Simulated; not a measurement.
# Na2H2Pd: what changed settings do

The task: vary one input for Na2H2Pd at random, run each variation, and where one fails, undo its changes one group at a time.

Program: an electronic-structure code. Level of theory: DFT PBE, scalar-relativistic, plane waves, PAW for the reference; the trials change it, as their inputs show. These are calculated values, not measurements.

4 further runs of the same task are left out: 1 that didn't finish, 3 set aside as unsound or not needed.

**1. The system as given**

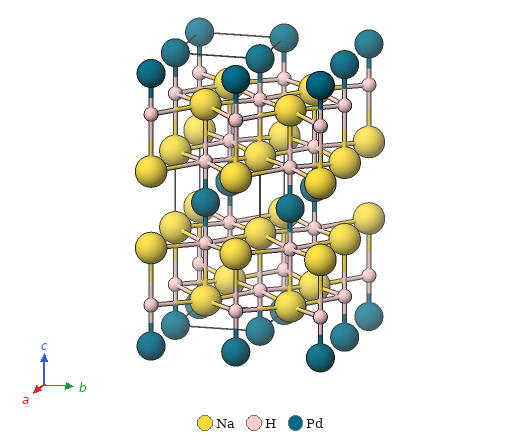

The starting structure, seen slightly off an axis (sodium yellow, hydrogen pink, palladium blue). 2×2×1 cells are drawn. Atoms on the faces are drawn again on the opposite ones. The cell drawn here is the conventional one.

Structure file:

```
Na H Pd
1.0
    -1.76289    1.76289    5.62685
     1.76289   -1.76289    5.62685
     1.76289    1.76289   -5.62685
Na H Pd
2 2 1
Direct
  0.64035 0.64035 0.00000
  0.35965 0.35965 0.00000
  0.85014 0.85014 0.00000
  0.14986 0.14986 0.00000
  0.00000 0.00000 0.00000
```

Source of the structure: the Materials Project (structure only). It is taken as it stands there.

**2. The reference input**

input.yaml reads:

```yaml
crystal:
  lattice:
    - [-1.762890262, 1.762890262, 5.6268466926]
    - [1.762890262, -1.762890262, 5.6268466926]
    - [1.762890262, 1.762890262, -5.6268466926]
  atoms:
    - { symbol: Na, position: [0.64034915, 0.64034915, 0.0] }
    - { symbol: Na, position: [0.35965085, 0.35965085, 0.0] }
    - { symbol: H, position: [0.85014349, 0.85014349, 0.0] }
    - { symbol: H, position: [0.14985651, 0.14985651, 0.0] }
    - { symbol: Pd, position: [0.0, 0.0, 0.0] }
basis:
  ecutwfc: 420
kpoints:
  mp_grid: { grid: [6, 6, 6] }
hamiltonian:
  xc: pbe
scf:
  occupations: { method: gaussian, width: 0.1 }
output:
  forces: true
  stress: true
  eigenvalues: true
```

It was run beforehand and gave: -1995.7449 eV/atom at zero smearing, pressure 1.68 GPa, largest force 0.059 eV/Å, no gap on the mesh, in 6 SCF cycles and 4.3 s.

These settings were drawn at random to show what each does; none of the numbers is a converged property of the crystal. Energies are extrapolated to zero smearing. Many trials also carry a cap on SCF cycles, which stays when other changes are undone.

**3. Trial 1**

input.yaml: that of step 2 with these lines changed.

```diff
@@ -17,4 +17,7 @@
   xc: pbe
+  dispersion: rvv10
 scf:
-  occupations: { method: gaussian, width: 0.1 }
+  occupations: { method: methfessel_paxton }
+  n_extra_bands: 8
+  max_iter: 72
 output:
```

Launch:

```sh
$ dft run input.yaml --threads 1 --pin off --max-ram 1331MiB --backend cpu --events-out ev --progress --plain --runs-dir out
```

The log of the run:

```text
Error: inconsistent input (hamiltonian.dispersion, hamiltonian.xc): `dispersion: rvv10` has no transferable b for PBE exchange — Sabatini et al. (2013) fitted b=6.3 to rPW86, and the PBE refits of Peng & Perdew (2017) are task-dependent (b=6.6 S22 / b=10.0 layered). Use `xc: {exchange: rpw86, correlation: pbe}` for the original rVV10 or `xc: r2scan` for the r²SCAN+rVV10 pairing
```

Run time: 0.04 s. Hardware: 1 thread, shared host; peak memory 0.05 GiB.

The program refuses the input.

**4. Trial 1, with the dispersion correction set back**

input.yaml: that of step 3 with these lines changed.

```diff
@@ -17,3 +17,2 @@
   xc: pbe
-  dispersion: rvv10
 scf:
```

Launch:

```sh
$ dft run input.yaml --threads 1 --pin off --max-ram 1331MiB --backend cpu --events-out ev --progress --plain --runs-dir out
```

The log of the run, cut to the lines that bear on the results:

```text
[...]
SCF converged after 6 iterations
Stability not checked: this state was not tested for a lower state beside it, because cold or Methfessel-Paxton smearing, or corrected tetrahedra, fill the levels in a way that the test cannot read (fill_not_monotonic; see scf.lower_state_search)
Free energy (F): -9978.724560 eV
[...]
E sigma→0 (E₀):  -9978.724192 eV
Entropy (-TS):   -0.001474 eV (-0.295 meV/atom)
Fermi energy:    6.479091 eV
[...]
--- Forces (eV/Å), atoms counted from 1 ---
  atom   1  Na    -0.00000000     0.00000000     0.05920913
  atom   2  Na     0.00000000    -0.00000000    -0.05920913
  atom   3  H      0.00000000     0.00000000    -0.05594661
  atom   4  H     -0.00000000     0.00000000     0.05594661
  atom   5  Pd    -0.00000000     0.00000000     0.00000000
[...]
--- Stress (GPa, compression-positive) ---
        1.721915       0.000000       0.000000
        0.000000       1.721915      -0.000000
        0.000000      -0.000000       1.604819
  P = ⅓ Tr σ = 1.6829 GPa (16.829 kbar)
--- Band table (eV; the first three rows and the last of 30) ---
  k-point 0: bands = ["-77.3023", "-45.5278", "-45.5218", "-43.3215", "-42.9256", "-42.9256", "-17.5176", "-17.4328", "-17.4302", "-17.4302", "-17.4214", "-17.4214", "-0.3749", "3.0342", "3.0422", "3.9665", "4.4791", "4.4791", "4.9933", "7.6225", "13.4493", "14.4994", "14.4994", [...]
[...]
```

It took 4.8 s on 1 thread of an x86-64 CPU, shared host; peak memory 0.36 GiB.

The run converges in 6 SCF iterations on 30 irreducible k-points: energy 0.07 meV per atom above the reference, pressure 1.68 GPa, largest force 0.059 eV/Å, no gap on the mesh.

**5. Trial 2**

input.yaml: that of step 2 with these lines changed.

```diff
@@ -18,3 +18,4 @@
 scf:
-  occupations: { method: gaussian, width: 0.1 }
+  occupations: { method: explicit }
+  max_iter: 92
 output:
```

Launch:

```sh
$ dft run input.yaml --threads 1 --pin off --max-ram 1331MiB --backend cpu --events-out ev --progress --plain --runs-dir out
```

The log of the run:

```text
Error: invalid value for `scf.occupations.values`: required for method: explicit
```

It took 0.03 s on 1 thread, shared host; peak memory 0.05 GiB.

The program refuses the input.

With the occupations set back no drawn change is left, and the reference run shows that this converges.

**6. Trial 3**

input.yaml: that of step 2 with these lines changed.

```diff
@@ -11,10 +11,14 @@
     - { symbol: Pd, position: [0.0, 0.0, 0.0] }
+total_charge: 0.25
 basis:
-  ecutwfc: 420
+  ecutwfc: 180
+  ecutrho_ratio: 5
 kpoints:
-  mp_grid: { grid: [6, 6, 6] }
+  mp_grid: { kspacing: 0.66 }
 hamiltonian:
-  xc: pbe
+  xc: revpbe
+  hubbard: { sites: [{ species: Na, l: d }] }
 scf:
   occupations: { method: gaussian, width: 0.1 }
+  max_iter: 95
 output:
```

Launch:

```sh
$ dft run input.yaml --threads 1 --pin off --max-ram 1331MiB --backend cpu --events-out ev --progress --plain --runs-dir out
```

The log of the run:

```text
Error: inconsistent input (hamiltonian.hubbard.sites[].l, hamiltonian.hubbard.sites[].shell): the file of Na doesn't list 3d, and it can't be added: PBE doesn't bind the shell 3d of the free atom, whose level lies at +0.43 eV. Type an atom or ion with it (hamiltonian.pseudopotentials.projection_atoms), take another file or name another shell
```

Wall time 0.49 s (1 thread, shared host); peak memory 0.09 GiB.

The program refuses the input.

**7. Trial 3, with the Hubbard term set back**

input.yaml: that of step 6 with these lines changed.

```diff
@@ -19,3 +19,2 @@
   xc: revpbe
-  hubbard: { sites: [{ species: Na, l: d }] }
 scf:
```

Launch:

```sh
$ dft run input.yaml --threads 1 --pin off --max-ram 1331MiB --backend cpu --events-out ev --progress --plain --runs-dir out
```

The log of the run, cut to the lines that bear on the results:

```text
Warning: basis.ecutwfc = 180 eV is below the records' recommended 420 eV, and the density's cutoff is lower with it unless basis.ecutrho_ratio is high enough to keep the records' density cutoff: compare with a run at a higher cutoff
Warning: basis.ecutrho_ratio = 5 (ecutrho = 900 eV) is below the records' recommended 1680 eV
Warning: RAYON_NUM_THREADS=1 ignored (pool sized by the plan → 1); use --threads N
[...]
Pseudopotentials: kind: paw
Pseudopotential: Na, paw, valence charge 9, recommended cutoff 420 eV (normal), Na.paw
Pseudopotential: H, paw, valence charge 1, recommended cutoff 420 eV (normal), H.paw
Pseudopotential: Pd, paw, valence charge 18, recommended cutoff 420 eV (normal), Pd.paw
Functional definition: revPBE
[...]
Crystal: 5 atoms, lattice volume = 69.948 Å³
Basis set: ecut = 180 eV, 385 PW (Γ), FFT grids on a1+a3, a2+a3, a3, exchange–correlation on 36×36×64 points (8 copies of the dense FFT grid, shifted against one another)
Bands: 24, of which v1, the nominal top of the filled ones, is band 19 counted from 1 (18 counted from 0)
[...]
Space group: I4/mmm (ITA 139), of the structure as read, at distance tolerance 4.1e-5 Å
k-points: 13 of 64
[...]
SCF iter   1: F=—  HF=-9957.284451 eV  |F-HF|=—  |Δ(HF+E_count)|=         —  Δρ=1.32e-1  dr2=6.24e0  ethr=1.77e-3  ⟨swp⟩=3.8  Hψ=1088  notcnv=0
[...]
SCF iter   9: F=-9954.477841 eV  HF=-9954.477841 eV  |F-HF|=1.22e-10  |Δ(HF+E_count)|=   2.77e-8  Δρ=2.09e-6  dr2=2.73e-9  ethr=2.65e-10  ⟨swp⟩=4.0  Hψ=853  notcnv=0
[...]
SCF converged after 9 iterations
Free energy (F): -9954.477841 eV
[...]
E sigma→0 (E₀):  -9954.472218 eV
Entropy (-TS):   -0.011246 eV (-2.249 meV/atom)
Fermi energy:    5.819041 eV
[...]
--- Forces (eV/Å), atoms counted from 1 ---
  atom   1  Na    -0.00000000     0.00000000     0.40047382
  atom   2  Na     0.00000000     0.00000000    -0.40047382
  atom   3  H      0.00000000     0.00000000    -0.87706254
  atom   4  H     -0.00000000     0.00000000     0.87706254
  atom   5  Pd     0.00000000     0.00000000     0.00000000
[...]
--- Stress (GPa, compression-positive) ---
        3.006958       0.000000       0.000000
        0.000000       3.006958      -0.000000
        0.000000      -0.000000      12.094702
  P = ⅓ Tr σ = 6.0362 GPa (60.362 kbar)
--- Band table (eV; the first three rows and the last of 13) ---
[... band rows left out ...]
[...]
```

Wall time 2.3 s (1 thread of an x86-64 CPU, shared host); peak memory 0.29 GiB.

The run converges in 9 SCF iterations on 13 irreducible k-points: pressure 6.04 GPa (with the neutralising background of the charged cell), largest force 0.877 eV/Å, no gap on the mesh. It warns that the cutoff lies under the recommended one. Forces of this functional on these PAW sets can be off by 10 %.

**8. Trial 4**

input.yaml reads:

```yaml
crystal:
  lattice:
    - [-1.762890262, 1.762890262, 5.6268466926]
    - [1.762890262, -1.762890262, 5.6268466926]
    - [1.762890262, 1.762890262, -5.6268466926]
  atoms:
    - { symbol: Na, position: [0.640349, 0.640349, 0.0] }
    - { symbol: Na, position: [0.359651, 0.359651, 0.0] }
    - { symbol: H, position: [0.850143, 0.850143] }
    - { symbol: H, position: [0.149857, 0.149857, 0.0] }
    - { symbol: Pd, position: [0.0, 0.0, 0.0] }
basis:
  ecutwfc: "14 Ha"
kpoints:
  mp_grid: { grid: [2, 2, 2] }
hamiltonian:
  xc: blyp
scf:
  occupations: { method: gaussian, width: 0.1 }
  mixing: { algorithm: broyden, ndim: 1 }
  max_iter: 30
  convergence: { dr2_threshold: "1e-11 eV" }
output:
  forces: true
  stress: true
  eigenvalues: true
```

Launch:

```sh
$ dft run input.yaml --threads 1 --pin off --max-ram 1331MiB --backend cpu --events-out ev --progress --plain --runs-dir out
```

The log of the run:

```text
Error: YAML parse error: error: line 9 column 20: invalid length 2, expected an array of length 3
  --> <input>:9:20
   |
 7 |     - { symbol: Na, position: [0.640349, 0.640349, 0.0] }
 8 |     - { symbol: Na, position: [0.359651, 0.359651, 0.0] }
 9 |     - { symbol: H, position: [0.850143, 0.850143] }
   |                    ^ invalid length 2, expected an array of length 3
10 |     - { symbol: H, position: [0.149857, 0.149857, 0.0] }
11 |     - { symbol: Pd, position: [0.0, 0.0, 0.0] }
   |
```

It took 0.03 s on 1 thread, shared host; peak memory 0.05 GiB.

The program refuses the input.

(Continued in part 2 of 2.)
